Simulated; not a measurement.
# Ni: 6 runs along one coordinate

System: Ni (I4/mmm, 1 atom in the cell).
Method: DFT, PBE, all-electron PAW with datasets made for the crystal, scalar-relativistic, spin-polarised.

The 6 runs differ only in the geometry, by a strain of the cell at fixed fractional positions. Against run 4, the strain is εzz = η. The structure derives from an entry of the Crystallography Open Database.

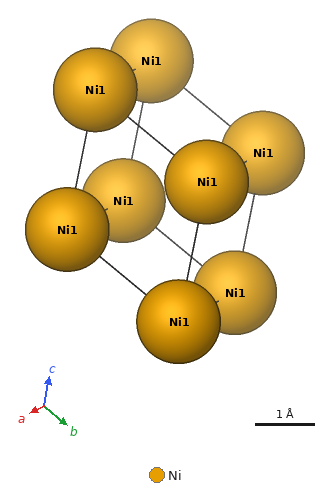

Figure 1. The structure of run 4 (spheres-only view of the reduced cell, seen slightly off an axis; atoms are numbered from 1 in the order of the input).

## Input of run 4
```yaml
crystal:
  lattice:
    - [0.0, 1.76795, 1.7856295]
    - [1.76795, 0.0, 1.7856295]
    - [1.76795, 1.76795, 0.0]
  atoms:
    - { symbol: Ni, position: [0.0, 0.0, 0.0], spin: 1.5 }
magnetization:
  spin_polarized: true
kpoints:
  mp_grid: { grid: [20, 20, 20] }
scf:
  occupations: { method: fermi_dirac, width: 0.05 }
hamiltonian:
  xc: pbe
  pseudopotentials: { kind: all_electron, datasets: crystal }
output:
  forces: true
  stress: true
  eigenvalues: true
  efg: { contact_densities: true }
```

Command:
```bash
dft run input.yaml --threads 1 --pin off --max-ram 3072MiB --backend cpu --events-out ev --progress --plain --runs-dir out
```

Lattice vectors (Å) and fractional positions of run 4:
```
   0.000000    1.767950    1.785629
   1.767950    0.000000    1.785629
   1.767950    1.767950    0.000000
Ni  0.000000  0.000000  0.000000
```

Run 2 differs from it as follows:
```diff
-    - [0.0, 1.76795, 1.7856295]
-    - [1.76795, 0.0, 1.7856295]
+    - [0.0, 1.76795, 1.732591]
+    - [1.76795, 0.0, 1.732591]
```

## Results, with one run withheld

| run | strain parameter η (%) | free energy per atom, from the lowest run given (meV) | pressure (GPa) |
| --- | --- | --- | --- |
| 1 | −3.9604 | 3.76 | 3.33 |
| 2 | −2.9703 | ? | ? |
| 3 | −1.9802 | 0.00 | −0.91 |
| 4 | 0.0000 | 3.87 | −4.62 |
| 5 | 0.9901 | 8.45 | −6.30 |
| 6 | 1.9802 | 14.68 | −7.86 |

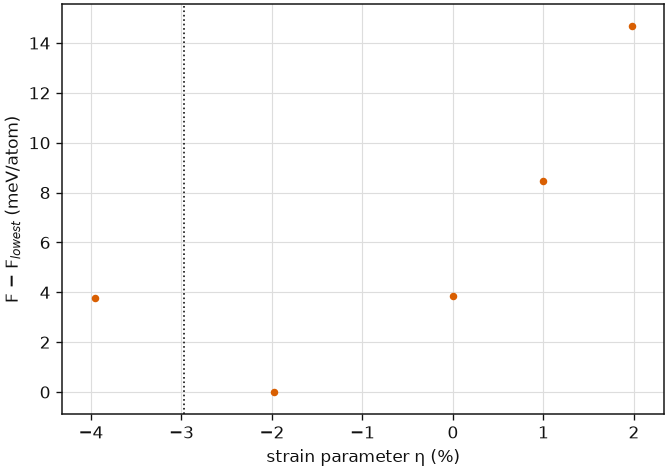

Figure 2. Free energy per atom of the runs given; the dotted line marks run 2.

Fit the runs given and predict run 2.

A cubic polynomial in the coordinate, fitted to the 5 runs given, misses them by under 0.01 meV per atom. With x = η + 0.5941, it reads F = 1.9486 + 2.6974 x + 0.91136 x² − 0.014788 x³ (meV per atom). At run 2 it gives 0.88 meV per atom, and the run itself gives 0.87. The fit has its minimum at η = −2.0242 %.

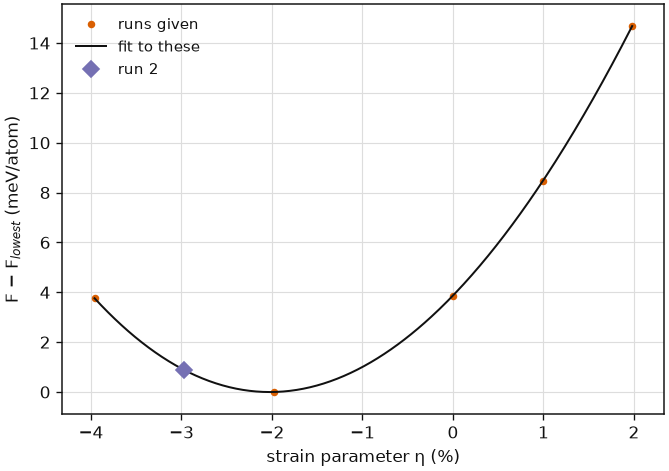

Figure 3. The fit and the withheld run.

## Output, shortened to warnings, some set-up lines, iterations and results (run 2)
```
Basis set: ecut = 320 eV, 137 PW (Γ), exchange–correlation on 30×30×30 points (8 copies of the dense FFT grid, shifted against one another)
Symmetry: 16 space group operations
k-points: 641 of 8000
Initial density: read from a saved state, or passed on in memory by an earlier SCF of this step, an earlier step, the calling program or the single point that the run made first
[...]
SCF iter   1: F=—  HF=-41382.913984 eV  |F-HF|=—  |Δ(HF+E_count)|=         —  Δρ=1.65e-2 (↑1.65e-2 ↓1.15e-2)  dr2=1.83e-2  dr2_m=7.23e-4  M=0.632 μB ∫|m|=0.723 μB  β_m=0.30  …
SCF iter   2: F=—  HF=-41382.876536 eV  |F-HF|=—  |Δ(HF+E_count)|=   3.74e-2  Δρ=1.92e-2 (↑1.92e-2 ↓1.85e-2)  dr2=7.49e-2  dr2_m=1.95e-4  M=0.648 μB ∫|m|=0.738 μB  β_m=0.33  …
SCF iter   3: F=—  HF=-41382.866179 eV  |F-HF|=—  |Δ(HF+E_count)|=   1.04e-2  Δρ=7.91e-3 (↑7.91e-3 ↓5.60e-3)  dr2=4.51e-3  dr2_m=1.50e-4  M=0.637 μB ∫|m|=0.729 μB  β_m=0.39  …
SCF iter   4: F=—  HF=-41382.865002 eV  |F-HF|=—  |Δ(HF+E_count)|=   1.18e-3  Δρ=1.79e-3 (↑1.79e-3 ↓1.27e-3)  dr2=2.34e-4  dr2_m=1.84e-5  M=0.638 μB ∫|m|=0.730 μB  β_m=0.39  …
SCF iter   5: F=—  HF=-41382.865441 eV  |F-HF|=—  |Δ(HF+E_count)|=   4.39e-4  Δρ=1.22e-3 (↑1.22e-3 ↓8.26e-4)  dr2=9.37e-5  dr2_m=7.70e-6  M=0.637 μB ∫|m|=0.730 μB  β_m=0.70  …
SCF iter   6: F=—  HF=-41382.865820 eV  |F-HF|=—  |Δ(HF+E_count)|=   3.79e-4  Δρ=6.06e-5 (↑6.05e-5 ↓6.06e-5)  dr2=9.94e-7  dr2_m=1.95e-8  M=0.637 μB ∫|m|=0.730 μB  β_m=0.70  …
SCF iter   7: F=—  HF=-41382.865820 eV  |F-HF|=—  |Δ(HF+E_count)|=   1.82e-7  Δρ=2.25e-5 (↑1.80e-5 ↓2.25e-5)  dr2=1.13e-7  dr2_m=4.67e-9  M=0.637 μB ∫|m|=0.730 μB  β_m=0.85  …
SCF iter   8: F=—  HF=-41382.865820 eV  |F-HF|=—  |Δ(HF+E_count)|=   2.87e-9  Δρ=6.04e-6 (↑6.04e-6 ↓5.32e-6)  dr2=9.17e-9  dr2_m=2.48e-10  M=0.637 μB ∫|m|=0.730 μB  β_m=0.92  …
SCF iter   9: F=-41382.865820 eV  HF=-41382.865820 eV  |F-HF|=3.93e-10  |Δ(HF+E_count)|=   1.92e-9  Δρ=1.64e-6 (↑4.99e-7 ↓1.64e-6)  dr2=3.33e-10  dr2_m=3.74e-11  M=0.637 μB …
SCF 1 converged in 9 iterations: F = -41382.865820 eV  dr2 = 3.33e-10
  Residual-converged pass: ⟨swp⟩=1.9  Hψ=21781  notcnv=0  max |occ|·‖R‖ = 3.7e-6 eV (tolerance 3.7e-6 eV)  dr2=3.32e-10  dr2_m=3.76e-11  dr2_onsite=6.23e-10  max |Δocc| = 1.6e-11
SCF converged after 9 iterations
Magnetization: 0.6368 μB (9.3184 up, 8.6816 down)
Absolute magnetization: 0.7297 μB (∫|ρ↑−ρ↓|)
Spin contamination: -0.1006 ħ² per cell (⟨S²⟩ above its minimum at these occupations)
Per-site moments (μB) at R_I (Å): [(0.6763406481540812, 1.021095302452952)]
Free energy (F): -41382.865820 eV
Harris-Foulkes:  -41382.865820 eV  (|F-HF|=3.93e-10)
Internal energy: -41382.852190 eV  (E = F + TS)
E sigma→0 (E₀):  -41382.859005 eV
Entropy (-TS):   -0.013630 eV (-13.630 meV/atom)
Past the cutoff: the bands carry plane waves up to 1.75 times it, of which those up to 1.5 times it add -0.000641 eV an atom, each by itself; the spheres take 0.000310 eV an atom off the energy for waves past 1.75 times it
By the cutoff:   a pressure is off by up to 0.010 GPa (1.2 times the spheres' own share and the shells' term, over an atom's volume, and 0.004 GPa: a bound that held against runs at twice the plane waves)
Past the cutoffs: a stress includes -0.0019 GPa for waves and charges beyond them, in addition to the slope of what the spheres take
In the spheres:  the bands' charges fall short by 5.2e-7 e at most (sound up to 1e-3)
Fermi energy:    18.414612 eV
--- Per-component energies (eV) ---
  E_band       = -280.411997
  E_kinetic    = 125.551339
  E_local      = -1769.767049  (includes V_loc(G=0)·N_el)
  E_nonlocal   = -908.634051
  E_hartree    = 949.975550
  E_xc         = -39.707809
  E_vxc        = -51.805376  (∫ρ·V_xc dr)
  E_paw        = -42672.701611  (= ΣΔE_a)
  E_vpaw       = -5553.337247  (= ΣTr[D̂ρ^β])
  E_ewald      = -3045.196733
  E_smearing   = -0.013630  (= −TS)
  E_closure    = 5977.628173  (closes the sum)
  Σ components = -41382.865820   (vs F -41382.865820, Δ=0.00e0)
  The terms above E_closure are by the made datasets' own strengths, without shells solved beside the bands.
--- Forces (eV/Å), atoms counted from 1 ---
  atom   1  Ni    -0.00000000     0.00000000     0.00000000
  max |Σ_I F_I| component: 1.97e-31 eV/Å
--- Stress (GPa, compression-positive) ---
        0.359707      -0.000000       0.000000
       -0.000000       0.359707       0.000000
        0.000000       0.000000       2.700801
  P = ⅓ Tr σ = 1.1401 GPa (11.401 kbar)
--- PAW observables at the nuclei: V_zz in 10²¹ V/m², potentials from the cell's mean, atoms counted from 1 ---
  atom   1  Ni V_zz =    -0.137477   η = 0.0000   by run symmetry: allowed
            electrostatic potential = -3576.119097 V   contact ρ = 130478.949536 e/Å³   contact ρ_s (e/Å³): all electrons -1.404400, valence +1.378966
```

Warnings of the run: some printed levels are not accurate.

Run times: 6 timed runs behind this took 67 to 71 s of wall time each (median 69 s), on one thread of Arm Neoverse V2. The hosts were shared with other jobs. The program was a development build.
